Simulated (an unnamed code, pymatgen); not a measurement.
# Lattice constants of YVO₄: measured and computed

Wakefieldite-(Y) (YVO₄), tetragonal, space group I4₁/amd (No. 141), a = 7.118 Å and c = 6.289 Å, as measured (doi:10.1006/jssc.1994.1091). The cell and the atoms were relaxed at zero pressure with four functionals in the unnamed code.

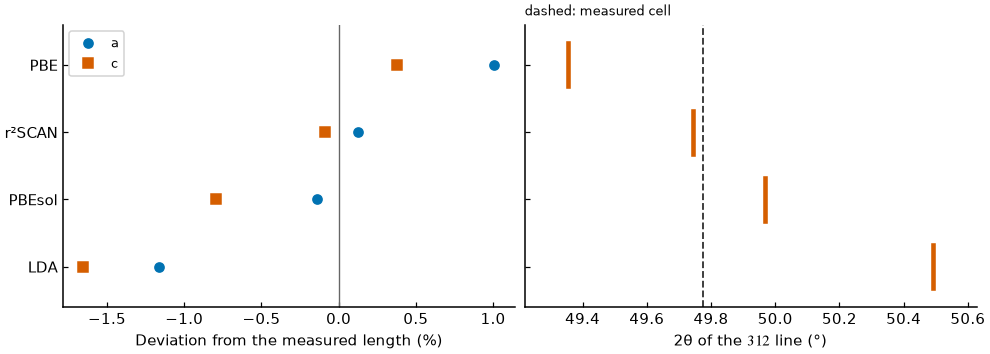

r²SCAN comes closest to the measured volume (+0.2 %); LDA gives the smallest cell (−3.9 %) and PBE the largest (+2.4 %). LDA, PBEsol and PBE follow in their usual order: LDA binds most strongly, PBE least. In a powder pattern that matters: with Cu Kα₁ radiation (1.5406 Å) the (312) line stands at 49.77° for the measured cell and between 49.36° and 50.49° for the computed ones. The computed cells leave out thermal expansion and zero-point motion, which usually make a real cell slightly larger; the temperature of the measurement isn't recorded.

| functional | a (Å) | c (Å) | volume (%) |
| --- | --- | --- | --- |
| measured | 7.118 | 6.289 |  |
| LDA | 7.036 | 6.185 | −3.9 |
| PBEsol | 7.108 | 6.239 | −1.1 |
| r²SCAN | 7.127 | 6.284 | +0.2 |
| PBE | 7.190 | 6.313 | +2.4 |

Run times and hardware (YVO4), all on 4 threads of AMD EPYC 9R14 (Zen 4), shared host:

| program | run | level | atoms | k-mesh | cutoff | wall time |
| --- | --- | --- | --- | --- | --- | --- |
| pymatgen | X-ray powder pattern | – | – | – | – | 2.5 s |
| unnamed code | cell relaxation | PBEsol, spin-polarised | 12 | 6×6×6 | 420 eV | 72 s |
| unnamed code | cell relaxation | r2SCAN, spin-polarised | 12 | 6×6×6 | 500 eV | 83 s |
| unnamed code | cell relaxation | LDA, spin-polarised | 12 | 6×6×6 | 420 eV | 70 s |
| unnamed code | cell relaxation | PBE, spin-polarised | 12 | 6×6×6 | 420 eV | 65 s |
